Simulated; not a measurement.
## Run report: CuO, geometry relaxation (part 1 of 3)

- system: CuO (C2/c, 8 atoms in the cell)
- method: DFT PBE+U, scalar-relativistic, plane waves, PAW, Ueff = 4 eV on Cu d, spin-polarised

The structure derives from an entry of the Crystallography Open Database. Figures and captions count atoms from 1; the log counts them from 0 in places.

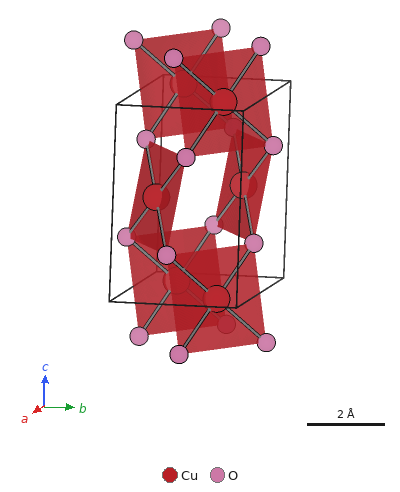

Figure 1. The starting structure (polyhedral view of the cell of the calculation, seen slightly off an axis; polyhedra are completed across the faces of the cell).

**Input**
```yaml
crystal:
  lattice:
    - [4.5930502871, 0.0, 0.069122246]
    - [0.0, 3.4516715604, 0.0]
    - [-0.758931491, 0.0, 5.1028310552]
  atoms:
    - { symbol: Cu, position: [0.25, 0.25, 0.0], spin: 0.6 }
    - { symbol: Cu, position: [0.25, -0.25, 0.5], spin: 0.6 }
    - { symbol: O, position: [0.5, -0.0625232095, 0.25] }
    - { symbol: O, position: [0.5, 0.0625232095, 0.75] }
    - { symbol: Cu, position: [0.75, 0.75, 0.0], spin: -0.6 }
    - { symbol: Cu, position: [0.75, 0.25, 0.5], spin: -0.6 }
    - { symbol: O, position: [1.0, 0.4374767905, 0.25] }
    - { symbol: O, position: [1.0, 0.5625232095, 0.75] }
basis:
  ecutwfc: 420
  ecutrho_ratio: 4
kpoints:
  mp_grid: { grid: [6, 8, 6] }
hamiltonian:
  xc: pbe
  hubbard: { sites: [{ species: Cu, l: d, u_eff: 4.0 }] }
scf:
  occupations: { method: gaussian, width: 0.05 }
  lower_state_search: "off"
output:
  forces: true
  stress: true
  eigenvalues: true
  populations: true
magnetization:
  spin_polarized: true
relax:
  f_tol: 0.01
  max_steps: 40
  cell: { stress_tol: 0.1, fix: [volume] }
checkpoint:
  read: start.run
  write: ck
  compress: false
  write_wavefunctions: false
  write_every: 100000
```

Machine: 4 threads of Arm Neoverse V1, 24 GiB of memory available, shared host.

Command:
```bash
dft run input.yaml --threads 4 --pin off --max-ram 10240MiB --backend cpu --events-out ev --progress --plain --runs-dir out
```

**The program's output**
```
Warning: checkpoint.read: spin seed differs: saved 75f7b7f6aa9e…, current 0373ea9b97e9…; the loaded state replaces the seed-built initial guess (but the starting_ns of a DFT+U solve that opens without the state's occupation matrices), so the run may converge into the producing seed's basin, or, where the symmetry group that follows from this deck's starting moments and starting_ns does not hold the saved magnetisation, lose that magnetisation at its first build. Where atoms have moved since the state was saved, this difference can also decide whether moments are moved with them. A self-consistent run of this deck without the state starts from its starting moments and, under a DFT+U term, its starting_ns
Cu: projections on atomic orbitals take those of the free atom [Ne] 3s2 3p6 3d10 4s1, of charge +0.00 (hamiltonian.pseudopotentials.projection_atoms); the dataset's partial waves leave at most 2.0e-6 of an orbital's norm unspanned inside its sphere
O: projections on atomic orbitals take those of the free atom [He] 2s2 2p4, of charge +0.00 (hamiltonian.pseudopotentials.projection_atoms); the dataset's partial waves leave at most 1.9e-8 of an orbital's norm unspanned inside its sphere
Engine: dft, aarch64-unknown-linux-gnu
Pseudopotentials: kind: paw
Pseudopotential: Cu, paw, valence charge 19, recommended cutoff 420 eV (normal), Cu.paw
Pseudopotential: O, paw, valence charge 6, recommended cutoff 420 eV (normal), O.paw
Functional definition: PBE
  parameter kappa = 0.804
  parameter beta = 0.06672455060314922
  exchange = pbe_x(kappa = kappa, mu = beta*pi^2/3)
  correlation = pbe_c(beta = beta)
Crystal: 8 atoms, lattice volume = 81.080 Å³
Basis set: ecut = 420 eV, 1603 PW (Γ), exchange–correlation on 64×48×72 points (8 copies of the dense FFT grid, shifted against one another)
Bands: 62, of which v1, the nominal top of the filled ones, is band 50 counted from 1 (49 counted from 0)
Symmetry: 4 space group operations
Space group: P21/c (ITA 14), of the structure as read, at distance tolerance 4.3e-5 Å
Magnetic group: BNS 14.84 (UNI 91), of the structure as read, at distance tolerance 4.3e-5 Å
k-points: 100 of 288
Non-local potential: Cu, projectors of the file, l = 0: 3, l = 1: 2, l = 2: 3, l = 3: 1
Non-local potential: O, projectors of the file, l = 0: 2, l = 1: 2, l = 2: 1
PAW form: soft (Blöchl's): semilocal exchange-correlation on the pseudo side does not see the compensation charge
PAW one-centre angular grid: Cu, 590 points (default); XC on 64 Gauss nodes
PAW one-centre angular grid: O, 110 points (default); XC on 64 Gauss nodes
Initial density: read from a saved state, or passed on in memory by an earlier SCF of this step, an earlier step, the calling program or the single point that the run made first
Starting moments: Σ|m| = 2.4 μB on 4 of 8 sites; this step starts from the density that it was given
Initial wavefunctions: pseudopotential atomic-orbital guess
Functional: x = pbe(κ = 0.804, μ = 0.2195149727645171), c = pbe(β = 0.06672455060314922)
the translation (0.5, 0.5, 0) carries every atom to within crystal.symmetry.tolerance of an atom of its element with the starting moment reversed, but both spin channels are solved: the run starts from a saved state that isn't shown to keep it, or this solve from the single point that its walk made first
iter 1 solved again at ethr=8.67e-8 eV; its pass at ethr=3.10e-3 eV (dr2=8.67e-5 eV) is discarded
SCF iter   1: F=—  HF=-28761.713117 eV  |F-HF|=—  |Δ(HF+E_count)|=         —  Δρ=1.23e-5 (↑1.23e-5 ↓1.23e-5)  dr2=1.65e-7  dr2_m=2.09e-8  M=0.000 μB ∫|m|=2.925 μB  β_m=0.30  ethr=8.67e-8  ⟨swp⟩=3.0  Hψ=73280  notcnv=0
preconditioner: auto → Resta (q_TF=auto, 2.825 Å⁻¹)  ε∞=7.4  [insulator: Δε(μ)=0.428 eV  Ē_g=13.423 eV  σ=0.050 eV  W_gap=1.00  n_scr=32 (ndim 8)  ℏωp=34.0 eV  f_vac=0.002  D(μ)=0.00/eV (n_scr^D=0)  ε∞_Penn≈7.4]
spin=Collinear: Resta preconditioning applied to the charge; magnetization (m = ρ↑ − ρ↓) channel mixes plain (no charge-response kernel on spin).
SCF iter   2: F=-28761.713117 eV  HF=-28761.713117 eV  |F-HF|=1.51e-8  |Δ(HF+E_count)|=   6.56e-8  Δρ=6.71e-6 (↑6.71e-6 ↓6.71e-6)  dr2=3.39e-8  dr2_m=5.91e-9  M=0.000 μB ∫|m|=2.925 μB  ethr=1.00e-10  ⟨swp⟩=3.4  Hψ=48248  notcnv=0
SCF 1 converged in 2 iterations: F = -28761.713117 eV  dr2 = 3.39e-8
  greatest PAW one-centre occupation: 1.000 electrons in one spin orbital (limit 2), on the Cu atom at site 1 (counted from 0), in its partial waves of l = 0
relax step   1: F+E_penalty+E_count = -28761.71311741 eV  Δ(F+E_penalty+E_count) = +0.000e0 eV  max|allowed force component| = 3.060e-2 eV/Å  Δτ_max = 0.0000 Å  P = +10.111 GPa  Ω = 81.080 Å³  fix = [volume]  reactions: volume +10.111 GPa  (2 SCF iters, dr2 threshold 1.00e-7 eV, accepted)
Initial density: handed on by an earlier stage of this run
Initial wavefunctions: those handed on with the density
the translation (0.5, 0.5, 0) carries every atom to within crystal.symmetry.tolerance of an atom of its element with the starting moment reversed, but both spin channels are solved: the run starts from a saved state that isn't shown to keep it, or this solve from the single point that its walk made first
iter 1 solved again at ethr=2.58e-7 eV; its pass at ethr=3.10e-3 eV (dr2=2.58e-4 eV) is discarded
SCF iter   1: F=—  HF=-28761.716598 eV  |F-HF|=—  |Δ(HF+E_count)|=         —  Δρ=5.66e-4 (↑5.66e-4 ↓5.66e-4)  dr2=2.40e-4  dr2_m=9.74e-5  M=0.000 μB ∫|m|=2.921 μB  β_m=0.30  ethr=2.58e-7  ⟨swp⟩=2.4  Hψ=51256  notcnv=0
preconditioner: auto → Resta (q_TF=auto, 2.825 Å⁻¹)  ε∞=7.4  [insulator: Δε(μ)=0.438 eV  Ē_g=13.412 eV  σ=0.050 eV  W_gap=1.00  n_scr=32 (ndim 8)  ℏωp=34.0 eV  f_vac=0.001  D(μ)=0.00/eV (n_scr^D=0)  ε∞_Penn≈7.4]
spin=Collinear: Resta preconditioning applied to the charge; magnetization (m = ρ↑ − ρ↓) channel mixes plain (no charge-response kernel on spin).
SCF iter   2: F=—  HF=-28761.716670 eV  |F-HF|=—  |Δ(HF+E_count)|=   7.14e-5  Δρ=3.67e-4 (↑3.67e-4 ↓3.67e-4)  dr2=6.17e-5  dr2_m=4.78e-5  M=0.000 μB ∫|m|=2.922 μB  β_m=0.50  ethr=2.40e-7  ⟨swp⟩=2.6  Hψ=18910  notcnv=0
SCF iter   3: F=—  HF=-28761.716784 eV  |F-HF|=—  |Δ(HF+E_count)|=   1.14e-4  Δρ=2.06e-4 (↑2.06e-4 ↓2.06e-4)  dr2=4.03e-5  dr2_m=1.05e-5  M=0.000 μB ∫|m|=2.922 μB  β_m=0.56  ethr=6.17e-8  ⟨swp⟩=2.0  Hψ=19196  notcnv=0
SCF iter   4: F=—  HF=-28761.716818 eV  |F-HF|=—  |Δ(HF+E_count)|=   3.34e-5  Δρ=6.70e-5 (↑6.70e-5 ↓6.70e-5)  dr2=4.82e-6  dr2_m=9.02e-7  M=0.000 μB ∫|m|=2.923 μB  β_m=0.68  ethr=4.03e-8  ⟨swp⟩=2.0  Hψ=18400  notcnv=0
SCF iter   5: F=—  HF=-28761.716822 eV  |F-HF|=—  |Δ(HF+E_count)|=   4.26e-6  Δρ=2.61e-5 (↑2.61e-5 ↓2.61e-5)  dr2=4.27e-7  dr2_m=2.12e-7  M=0.000 μB ∫|m|=2.923 μB  β_m=0.80  ethr=8.00e-10  ⟨swp⟩=3.0  Hψ=44585  notcnv=0
SCF iter   6: F=-28761.716823 eV  HF=-28761.716823 eV  |F-HF|=3.09e-8  |Δ(HF+E_count)|=   9.11e-7  Δρ=4.31e-6 (↑4.31e-6 ↓4.31e-6)  dr2=1.81e-8  dr2_m=4.22e-9  M=0.000 μB ∫|m|=2.923 μB  ethr=4.27e-10  ⟨swp⟩=4.0  Hψ=41608  notcnv=0
SCF 2 converged in 6 iterations: F = -28761.716823 eV  dr2 = 1.81e-8
[... from here on the iterations of each SCF are left out, up to the last one ...]
relax step   2: F+E_penalty+E_count = -28761.71682274 eV  Δ(F+E_penalty+E_count) = -3.705e-3 eV  max|allowed force component| = 3.580e-2 eV/Å  Δτ_max = 0.0058 Å  P = +9.915 GPa  Ω = 81.080 Å³  energy of the carried Pulay correction = +1.205e-16 eV  fix = [volume]  reactions: volume +9.915 GPa  (6 SCF iters, dr2 threshold 8.00e-7 eV, accepted)
Basis set: ecut = 420 eV, 1587 PW (Γ), exchange–correlation on 64×48×72 points (8 copies of the dense FFT grid, shifted against one another)
the translation (0.5, 0.5, 0) carries every atom to within crystal.symmetry.tolerance of an atom of its element with the starting moment reversed, but both spin channels are solved: the run starts from a saved state that isn't shown to keep it, or this solve from the single point that its walk made first
preconditioner: auto → Resta (q_TF=auto, 2.825 Å⁻¹)  ε∞=7.5  [insulator: Δε(μ)=0.474 eV  Ē_g=13.332 eV  σ=0.050 eV  W_gap=1.00  n_scr=34 (ndim 8)  ℏωp=34.0 eV  f_vac=0.000  D(μ)=0.00/eV (n_scr^D=0)  ε∞_Penn≈7.5]
spin=Collinear: Resta preconditioning applied to the charge; magnetization (m = ρ↑ − ρ↓) channel mixes plain (no charge-response kernel on spin).
SCF 3 converged in 8 iterations: F = -28761.725617 eV  dr2 = 1.14e-7
relax step   3: F+E_penalty+E_count = -28761.72561746 eV  Δ(F+E_penalty+E_count) = -8.795e-3 eV  max|allowed force component| = 9.609e-3 eV/Å  Δτ_max = 0.0450 Å  P = +7.823 GPa  Ω = 81.080 Å³  energy of the carried Pulay correction = +2.410e-16 eV  fix = [volume]  reactions: volume +7.823 GPa  (8 SCF iters, dr2 threshold 8.00e-7 eV, accepted)
Basis set: ecut = 420 eV, 1595 PW (Γ), exchange–correlation on 64×48×72 points (8 copies of the dense FFT grid, shifted against one another)
the translation (0.5, 0.5, 0) carries every atom to within crystal.symmetry.tolerance of an atom of its element with the starting moment reversed, but both spin channels are solved: the run starts from a saved state that isn't shown to keep it, or this solve from the single point that its walk made first
preconditioner: auto → Resta (q_TF=auto, 2.825 Å⁻¹)  ε∞=7.5  [insulator: Δε(μ)=0.491 eV  Ē_g=13.344 eV  σ=0.050 eV  W_gap=1.00  n_scr=34 (ndim 8)  ℏωp=34.0 eV  f_vac=0.001  D(μ)=0.00/eV (n_scr^D=0)  ε∞_Penn≈7.5]
spin=Collinear: Resta preconditioning applied to the charge; magnetization (m = ρ↑ − ρ↓) channel mixes plain (no charge-response kernel on spin).
SCF 4 converged in 7 iterations: F = -28761.726940 eV  dr2 = 4.63e-8
relax step   4: F+E_penalty+E_count = -28761.72694024 eV  Δ(F+E_penalty+E_count) = -1.323e-3 eV  max|allowed force component| = 4.520e-3 eV/Å  Δτ_max = 0.0012 Å  P = +8.208 GPa  Ω = 81.080 Å³  fix = [volume]  reactions: volume +8.208 GPa  (7 SCF iters, dr2 threshold 5.55e-7 eV, accepted)
the translation (0.5, 0.5, 0) carries every atom to within crystal.symmetry.tolerance of an atom of its element with the starting moment reversed, but both spin channels are solved: the run starts from a saved state that isn't shown to keep it, or this solve from the single point that its walk made first
preconditioner: auto → Resta (q_TF=auto, 2.825 Å⁻¹)  ε∞=7.5  [insulator: Δε(μ)=0.489 eV  Ē_g=13.348 eV  σ=0.050 eV  W_gap=1.00  n_scr=34 (ndim 8)  ℏωp=34.0 eV  f_vac=0.001  D(μ)=0.00/eV (n_scr^D=0)  ε∞_Penn≈7.5]
spin=Collinear: Resta preconditioning applied to the charge; magnetization (m = ρ↑ − ρ↓) channel mixes plain (no charge-response kernel on spin).
SCF 5 converged in 6 iterations: F = -28761.727123 eV  dr2 = 1.27e-7
relax step   5: F+E_penalty+E_count = -28761.72712317 eV  Δ(F+E_penalty+E_count) = -1.829e-4 eV  max|allowed force component| = 1.369e-2 eV/Å  Δτ_max = 0.0016 Å  P = +8.240 GPa  Ω = 81.080 Å³  energy of the carried Pulay correction = +2.410e-16 eV  fix = [volume]  reactions: volume +8.240 GPa  (6 SCF iters, dr2 threshold 1.45e-7 eV, accepted)
the translation (0.5, 0.5, 0) carries every atom to within crystal.symmetry.tolerance of an atom of its element with the starting moment reversed, but both spin channels are solved: the run starts from a saved state that isn't shown to keep it, or this solve from the single point that its walk made first
preconditioner: auto → Resta (q_TF=auto, 2.825 Å⁻¹)  ε∞=7.5  [insulator: Δε(μ)=0.488 eV  Ē_g=13.345 eV  σ=0.050 eV  W_gap=1.00  n_scr=34 (ndim 8)  ℏωp=34.0 eV  f_vac=0.001  D(μ)=0.00/eV (n_scr^D=0)  ε∞_Penn≈7.5]
spin=Collinear: Resta preconditioning applied to the charge; magnetization (m = ρ↑ − ρ↓) channel mixes plain (no charge-response kernel on spin).
SCF 6 converged in 6 iterations: F = -28761.727226 eV  dr2 = 3.01e-8
relax step   6: F+E_penalty+E_count = -28761.72722591 eV  Δ(F+E_penalty+E_count) = -1.027e-4 eV  max|allowed force component| = 2.745e-4 eV/Å  Δτ_max = 0.0011 Å  P = +8.201 GPa  Ω = 81.080 Å³  energy of the carried Pulay correction = +2.410e-16 eV  fix = [volume]  reactions: volume +8.201 GPa  (6 SCF iters, dr2 threshold 8.97e-8 eV, accepted)
Initial wavefunctions: pseudopotential atomic-orbital guess (no wavefunctions were taken with the density)
the translation (0.5, 0.5, 0) carries every atom to within crystal.symmetry.tolerance of an atom of its element with the starting moment reversed, but both spin channels are solved: the run starts from a saved state that isn't shown to keep it, or this solve from the single point that its walk made first
preconditioner: auto → Resta (q_TF=auto, 2.825 Å⁻¹)  ε∞=7.5  [insulator: Δε(μ)=0.489 eV  Ē_g=13.346 eV  σ=0.050 eV  W_gap=1.00  n_scr=34 (ndim 8)  ℏωp=34.0 eV  f_vac=0.001  D(μ)=0.00/eV (n_scr^D=0)  ε∞_Penn≈7.5]
spin=Collinear: Resta preconditioning applied to the charge; magnetization (m = ρ↑ − ρ↓) channel mixes plain (no charge-response kernel on spin).
SCF 7 converged in 7 iterations: F = -28761.728679 eV  dr2 = 2.36e-10
relax step   7: F+E_penalty+E_count = -28761.72867899 eV  Δ(F+E_penalty+E_count) = -1.453e-3 eV  max|allowed force component| = 1.057e-3 eV/Å  Δτ_max = 0.0000 Å  P = +8.241 GPa  Ω = 81.080 Å³  fix = [volume]  reactions: volume +8.241 GPa  stress off target by 1.99e-1 GPa on what of the cell is left free  SCF on the basis re-selected at this cell (its energy is not comparable with the rows above)  (7 SCF iters)
basis re-selected at this cell: Δ(F+E_penalty+E_count) = -1.453e-3 eV, ΔP = +0.041 GPa vs the last step (what re-selecting the basis moved, of the pressure what is left beyond the Pulay correction that the steps carried, after the strain that the cell walked since its last selection, with what the two solves' SCF thresholds leave and, on support functions, any second-order correction that the steps lacked; it is no measure of the basis error at this ecutwfc). This SCF's stress stands 1.99e-1 GPa from its target on what of the cell is left free (relax.cell.stress_tol is 1.00e-1 GPa) and its largest allowed force component is 1.06e-3 eV/Å (relax.f_tol is 1.00e-2 eV/Å): not within both, so this SCF does not close the relaxation
Basis set: ecut = 420 eV, 1589 PW (Γ), exchange–correlation on 64×48×72 points (8 copies of the dense FFT grid, shifted against one another)
the translation (0.5, 0.5, 0) carries every atom to within crystal.symmetry.tolerance of an atom of its element with the starting moment reversed, but both spin channels are solved: the run starts from a saved state that isn't shown to keep it, or this solve from the single point that its walk made first
preconditioner: auto → Resta (q_TF=auto, 2.825 Å⁻¹)  ε∞=7.5  [insulator: Δε(μ)=0.491 eV  Ē_g=13.338 eV  σ=0.050 eV  W_gap=1.00  n_scr=34 (ndim 8)  ℏωp=34.0 eV  f_vac=0.001  D(μ)=0.00/eV (n_scr^D=0)  ε∞_Penn≈7.5]
spin=Collinear: Resta preconditioning applied to the charge; magnetization (m = ρ↑ − ρ↓) channel mixes plain (no charge-response kernel on spin).
SCF 8 converged in 7 iterations: F = -28761.728866 eV  dr2 = 3.01e-8
relax step   8: F+E_penalty+E_count = -28761.72886649 eV  Δ(F+E_penalty+E_count) = -1.875e-4 eV  max|allowed force component| = 5.453e-4 eV/Å  Δτ_max = 0.0046 Å  P = +8.050 GPa  Ω = 81.080 Å³  energy of the carried Pulay correction = +5.064e-6 eV  fix = [volume]  reactions: volume +8.050 GPa  (7 SCF iters, dr2 threshold 9.94e-8 eV, accepted)
the translation (0.5, 0.5, 0) carries every atom to within crystal.symmetry.tolerance of an atom of its element with the starting moment reversed, but both spin channels are solved: the run starts from a saved state that isn't shown to keep it, or this solve from the single point that its walk made first
iter 1 solved again at ethr=8.17e-8 eV; its pass at ethr=3.10e-3 eV (dr2=8.17e-5 eV) is discarded
SCF iter   1: F=—  HF=-28761.728698 eV  |F-HF|=—  |Δ(HF+E_count)|=         —  Δρ=7.42e-5 (↑7.42e-5 ↓7.42e-5)  dr2=4.43e-7  dr2_m=1.96e-8  M=0.000 μB ∫|m|=2.900 μB  β_m=0.30  ethr=8.17e-8  ⟨swp⟩=3.1  Hψ=73186  notcnv=0
preconditioner: auto → Resta (q_TF=auto, 2.825 Å⁻¹)  ε∞=7.5  [insulator: Δε(μ)=0.492 eV  Ē_g=13.338 eV  σ=0.050 eV  W_gap=1.00  n_scr=34 (ndim 8)  ℏωp=34.0 eV  f_vac=0.001  D(μ)=0.00/eV (n_scr^D=0)  ε∞_Penn≈7.5]
spin=Collinear: Resta preconditioning applied to the charge; magnetization (m = ρ↑ − ρ↓) channel mixes plain (no charge-response kernel on spin).
SCF iter   2: F=—  HF=-28761.728765 eV  |F-HF|=—  |Δ(HF+E_count)|=   6.70e-5  Δρ=5.23e-5 (↑5.23e-5 ↓5.23e-5)  dr2=2.14e-7  dr2_m=9.51e-9  M=0.000 μB ∫|m|=2.900 μB  β_m=0.61  ethr=4.43e-10  ⟨swp⟩=2.1  Hψ=20910  notcnv=0
SCF iter   3: F=—  HF=-28761.728827 eV  |F-HF|=—  |Δ(HF+E_count)|=   6.16e-5  Δρ=1.20e-5 (↑1.19e-5 ↓1.20e-5)  dr2=1.70e-7  dr2_m=7.16e-9  M=0.000 μB ∫|m|=2.900 μB  β_m=0.46  ethr=2.14e-10  ⟨swp⟩=2.0  Hψ=18055  notcnv=0
SCF iter   4: F=—  HF=-28761.728828 eV  |F-HF|=—  |Δ(HF+E_count)|=   1.13e-6  Δρ=1.18e-6 (↑1.18e-6 ↓1.17e-6)  dr2=6.37e-10  dr2_m=1.56e-10  M=0.000 μB ∫|m|=2.900 μB  β_m=0.73  ethr=1.70e-10  ⟨swp⟩=2.0  Hψ=17188  notcnv=0
SCF iter   5: F=—  HF=-28761.728828 eV  |F-HF|=—  |Δ(HF+E_count)|=   1.75e-8  Δρ=6.04e-7 (↑6.04e-7 ↓5.99e-7)  dr2=2.96e-10  dr2_m=5.35e-11  M=0.000 μB ∫|m|=2.900 μB  β_m=0.86  ethr=1.00e-12  ⟨swp⟩=4.1  Hψ=39948  notcnv=0
SCF iter   6: F=—  HF=-28761.728828 eV  |F-HF|=—  |Δ(HF+E_count)|=   3.42e-9  Δρ=9.60e-7 (↑8.15e-7 ↓9.60e-7)  dr2=1.30e-9  dr2_m=1.12e-10  M=0.000 μB ∫|m|=2.900 μB  β_m=0.67  ethr=1.00e-12  ⟨swp⟩=4.0  Hψ=37546  notcnv=0
SCF iter   7: F=-28761.728828 eV  HF=-28761.728828 eV  |F-HF|=5.82e-11  |Δ(HF+E_count)|=  2.55e-10  Δρ=2.27e-7 (↑2.27e-7 ↓2.10e-7)  dr2=5.65e-11  dr2_m=2.51e-12  M=0.000 μB ∫|m|=2.900 μB  ethr=1.00e-12  ⟨swp⟩=2.0  Hψ=43844  notcnv=0
SCF 9 converged in 7 iterations: F = -28761.728828 eV  dr2 = 5.65e-11
relax step   9: F+E_penalty+E_count = -28761.72882816 eV  Δ(F+E_penalty+E_count) = +3.833e-5 eV  max|allowed force component| = 4.479e-4 eV/Å  Δτ_max = 0.0000 Å  P = +8.052 GPa  Ω = 81.080 Å³  fix = [volume]  reactions: volume +8.052 GPa  stress off target by 1.46e-2 GPa on what of the cell is left free  SCF on the basis re-selected at this cell (its energy is not comparable with the rows above)  (7 SCF iters)
```

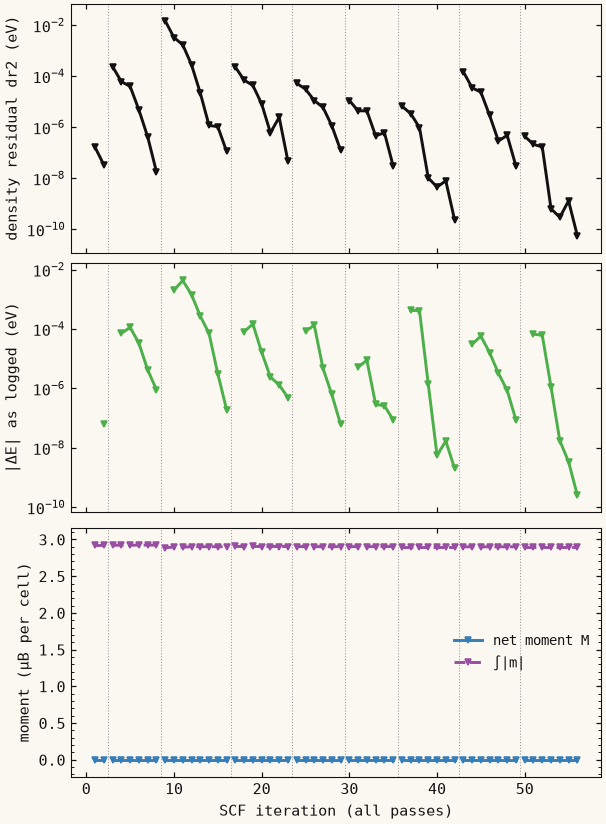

Figure 2. Convergence of the self-consistent field: density residual dr2, size of the energy change and magnetic moment against the SCF iteration. The dotted lines part the SCF passes of the relaxation: geometry steps, rejected trials and re-solves on a re-selected basis. The 9 passes take 2 to 8 iterations each, 56 in all. The net moment stays at 0.0 μB per cell.

The PBE+U fixed-volume relaxation behind this (8 atoms in its input) took 2.6 min (wall time) on 4 threads of Arm Neoverse V1. The machine was shared, so the time is rough. The program was a development build.
